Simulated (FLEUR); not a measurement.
**A series of single points on Zr**

System: Zr (P6₃/mmc, 2 atoms in the cell).
Method: Kohn-Sham DFT of a periodic cell, r2SCAN, all-electron, no spin polarisation (FLEUR MaX-R8.1 (later development tree)).

The 5 runs differ only in the geometry, by an even scaling of the cell at fixed fractional positions. The structure derives from an entry of the Crystallography Open Database.

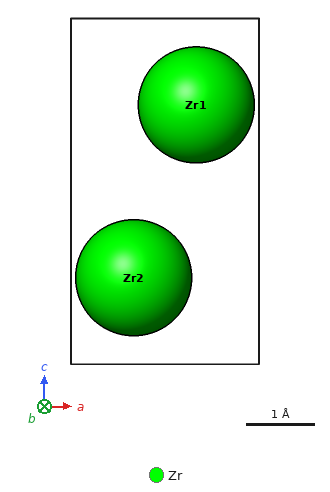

Figure 1. The structure of run 3 (spheres-only view of the cell of the calculation, along the b axis; atoms are numbered from 1 in the order of the input).

### Input of run 3
```
<?xml version="1.0" encoding="UTF-8" standalone="no"?>
<fleurInput fleurInputVersion="0.39">
   <comment>
      Zr                                                                                                  
   </comment>
   <calculationSetup>
      <cutoffs Kmax="4.1" Gmax="12.7" GmaxXC="12.7" numbands="0"/>
      <scfLoop itmax="60" minDistance="0.00001" maxIterBroyd="15" imix="Anderson" alpha="0.05" precondParam="0.0" spinf="2.0" sdNocoIR="T"/>
      <coreElectrons ctail="F" frcor="F" kcrel="0" coretail_lmax="0"/>
      <xcFunctional name="LibXC" relativisticCorrections="F">
         <LibXCName exchange="mgga_x_r2scan" correlation="mgga_c_r2scan"/>
         <AuxGGA exchange="117" correlation="130"/>
      </xcFunctional>
      <magnetism jspins="1"/>
      <soc l_soc="F" theta="0.0" phi="0.0" spav="F"/>
      <expertModes spex="0" secvar="F"/>
      <geometryOptimization l_f="F" forcealpha="1.0" forcemix="BFGS" epsdisp="0.00001" epsforce="0.00001"/>
      <ldaU l_linMix="F" mixParam="0.05" spinf="1.0"/>
   </calculationSetup>
   <cell>
      <bzIntegration valenceElectrons="24.0" mode="hist" fermiSmearingEnergy="0.00183747">
         <kPointListSelection listName="default-1"/>
         <!-- k-points included here -->
         <xi:include xmlns:xi="http://www.w3.org/2001/XInclude" href="kpts.xml"> </xi:include>
      </bzIntegration>
      <!-- symmetry operations included here -->
      <xi:include xmlns:xi="http://www.w3.org/2001/XInclude" href="sym.xml"> </xi:include>
      <bulkLattice scale="1.0">
         <bravaisMatrix>
            <row-1>    6.1075948347072000     0.0000000000000000     0.0000000000000000</row-1>
            <row-2>   -3.0537974173536000     5.2893322828198945     0.0000000000000000</row-2>
            <row-3>    0.0000000000000000     0.0000000000000000     9.7264203633161994</row-3>
         </bravaisMatrix>
      </bulkLattice>
   </cell>
   <atomSpecies>
      <species name="Zirconium (Zr)" element="Zr" atomicNumber="40">
         <mtSphere radius="2.66" gridPoints="879" logIncrement="0.015"/>
         <atomicCutoffs lmax="11" lnonsphr="8"/>
         <electronConfig flipSpins="F">
            <coreConfig>(1s1/2) (2s1/2) (2p1/2) (2p3/2) (3s1/2) (3p1/2) (3p3/2) (3d3/2) (3d5/2)</coreConfig>
            <valenceConfig>(4s1/2) (4p1/2) (4p3/2) (5s1/2) (4d3/2) (4d5/2)</valenceConfig>
            <stateOccupation state="(4d3/2)" spinUp="0.400000" spinDown="0.400000"/>
            <stateOccupation state="(4d5/2)" spinUp="0.600000" spinDown="0.600000"/>
         </electronConfig>
         <energyParameters s="5" p="5" d="4" f="4"/>
         <lo type="SCLO" l="0" n="4" eDeriv="0"/>
         <lo type="SCLO" l="1" n="4" eDeriv="0"/>
         <lo type="SCLO" l="1" n="4" eDeriv="1"/>
         <lo type="SCLO" l="2" n="4" eDeriv="2"/>
         <lo type="SCLO" l="3" n="4" eDeriv="2"/>
      </species>
   </atomSpecies>
   <atomGroups>
      <atomGroup species="Zirconium (Zr)">
         <relPos label="                   1">-1.000/3.000 1.000/3.000 -1.000/4.000</relPos>
         <relPos label="                   2">1.000/3.000 -1.000/3.000 1.000/4.000</relPos>
         <force calculate="T" relaxXYZ="TTT"/>
      </atomGroup>
   </atomGroups>
   <output dos="F" band="F" slice="F">
      <checks vchk="F" cdinf="F"/>
      <bandDOS minEnergy="-.5*Htr" maxEnergy="0.5*Htr" sigma="0.015" storeEVData="T"/>
      <vacuumDOS vacdos="F" integ="F" star="F" nstars="0" locx1="0.0" locy1="0.0" locx2="0.0" locy2="0.0" nstm="0" tworkf="0.0"/>
      <unfoldingBand unfoldBand="F" supercellX="1" supercellY="1" supercellZ="1"/>
      <plotting iplot="0" polar="F">
         <plot TwoD="T" vec1="  1.0  0.0  0.0" vec2="  0.0  1.0  0.0" vec3="  0.0  0.0  1.0" zero="  0.0  0.0  0.0" file="plot"/>
      </plotting>
      <chargeDensitySlicing numkpt="0" minEigenval="0.0" maxEigenval="0.0" nnne="0" pallst="F"/>
      <specialOutput eonly="F"/>
      <moessbauerParams electricFieldGradient="T" isomerShift="T" coreHyperfine="T" valenceHyperfine="T"/>
      <magneticCircularDichroism mcd="F" energyLo="-10.0" energyUp="0.0"/>
   </output>
  <!-- We include the file relax.xml here to enable relaxations (see documentation) -->
  <xi:include xmlns:xi="http://www.w3.org/2001/XInclude" href="relax.xml"> <xi:fallback/> </xi:include>
</fleurInput>
```

Run 2 has the same physical settings and fractional positions; its lattice vectors (Å) are:
```
   3.188319    0.000000    0.000000
  -1.594159    2.761165    0.000000
   0.000000    0.000000    5.077437
```

### Results, with one run withheld

| run | volume per atom (Å³) | free energy per atom, from the lowest run given (meV) |
| --- | --- | --- |
| 1 | 21.884 | 36.22 |
| 2 | 22.350 | ? |
| 3 | 23.281 | 0.00 |
| 4 | 24.212 | 5.53 |
| 5 | 24.678 | 15.83 |

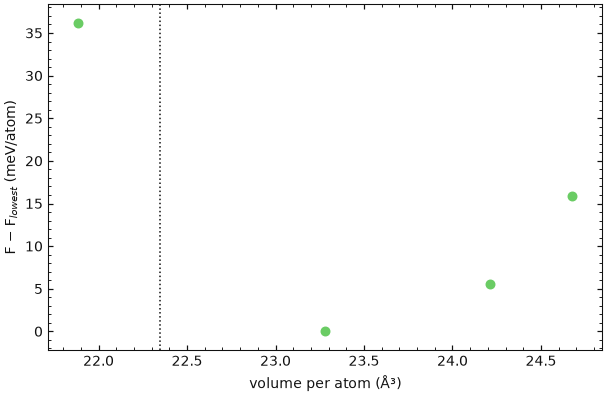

Figure 2. Free energy per atom of the runs given; the dotted line marks run 2.

What should run 2 give?

A quadratic polynomial in V^(−2/3) (the Birch–Murnaghan form), fitted to the 4 runs given, misses them by at most 0.09 meV per atom. With x = V^(−2/3) − 0.12198 Å⁻², it reads F = −0.61473 + 141.37 x + 1.0578e+06 x² (meV per atom). At run 2 it gives 17.33 meV per atom, and the run itself gives 17.55. The fit has its minimum at 23.492 Å³ per atom, where V d²F/dV² gives 95.3 GPa. Cell shape and fractional positions are held, so this is the stiffness under even scaling; the relaxed bulk modulus wasn't computed.

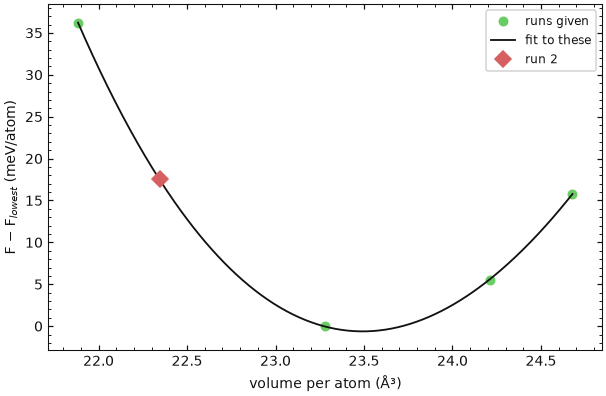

Figure 3. The fit and the withheld run.

### End of the output (run 2)
```
[...]
The functional 'Perdew, Burke & Ernzerhof' is a correlation functional, it belongs to the 'GGA' family and is defined in the reference(s):
[1] J. P. Perdew, K. Burke, and M. Ernzerhof.,  Phys. Rev. Lett. 77, 3865 (1996)
[2] J. P. Perdew, K. Burke, and M. Ernzerhof.,  Phys. Rev. Lett. 78, 1396 (1997)
 Using same functional for VXC and EXC

 Iteration:    12   Distance:       0.00015012 me/bohr^3
The functional 'Hammer, Hansen, and Norskov' is an exchange functional, it belongs to the 'GGA' family and is defined in the reference(s):
[1] B. Hammer, L. B. Hansen, and J. K. Nørskov.,  Phys. Rev. B 59, 7413 (1999)
The functional 'Perdew, Burke & Ernzerhof' is a correlation functional, it belongs to the 'GGA' family and is defined in the reference(s):
[1] J. P. Perdew, K. Burke, and M. Ernzerhof.,  Phys. Rev. Lett. 77, 3865 (1996)
[2] J. P. Perdew, K. Burke, and M. Ernzerhof.,  Phys. Rev. Lett. 78, 1396 (1997)
 Using same functional for VXC and EXC

 Iteration:    13   Distance:       0.00014819 me/bohr^3
The functional 'Hammer, Hansen, and Norskov' is an exchange functional, it belongs to the 'GGA' family and is defined in the reference(s):
[1] B. Hammer, L. B. Hansen, and J. K. Nørskov.,  Phys. Rev. B 59, 7413 (1999)
The functional 'Perdew, Burke & Ernzerhof' is a correlation functional, it belongs to the 'GGA' family and is defined in the reference(s):
[1] J. P. Perdew, K. Burke, and M. Ernzerhof.,  Phys. Rev. Lett. 77, 3865 (1996)
[2] J. P. Perdew, K. Burke, and M. Ernzerhof.,  Phys. Rev. Lett. 78, 1396 (1997)
 Using same functional for VXC and EXC

 Iteration:    14   Distance:       0.00003224 me/bohr^3
The functional 'Hammer, Hansen, and Norskov' is an exchange functional, it belongs to the 'GGA' family and is defined in the reference(s):
[1] B. Hammer, L. B. Hansen, and J. K. Nørskov.,  Phys. Rev. B 59, 7413 (1999)
The functional 'Perdew, Burke & Ernzerhof' is a correlation functional, it belongs to the 'GGA' family and is defined in the reference(s):
[1] J. P. Perdew, K. Burke, and M. Ernzerhof.,  Phys. Rev. Lett. 77, 3865 (1996)
[2] J. P. Perdew, K. Burke, and M. Ernzerhof.,  Phys. Rev. Lett. 78, 1396 (1997)
 Using same functional for VXC and EXC

 Iteration:    15   Distance:       0.00000284 me/bohr^3

 ********************************************************************
 Run finished successfully
 Stop message:
   all done
 ********************************************************************
```

Wall times with 2 atoms in the input: r2SCAN equation of state (4 runs), 38 to 45 s each; r2SCAN band structure, 47 s. They ran on one thread of Arm Neoverse V1. Launch command of the longest: `inpgen -f crystal.txt -profile fastHighL; fleur_MPI; fleur_MPI (bands)`. The times give a sense of scale, and aren't a controlled comparison. The hosts were shared with other jobs.
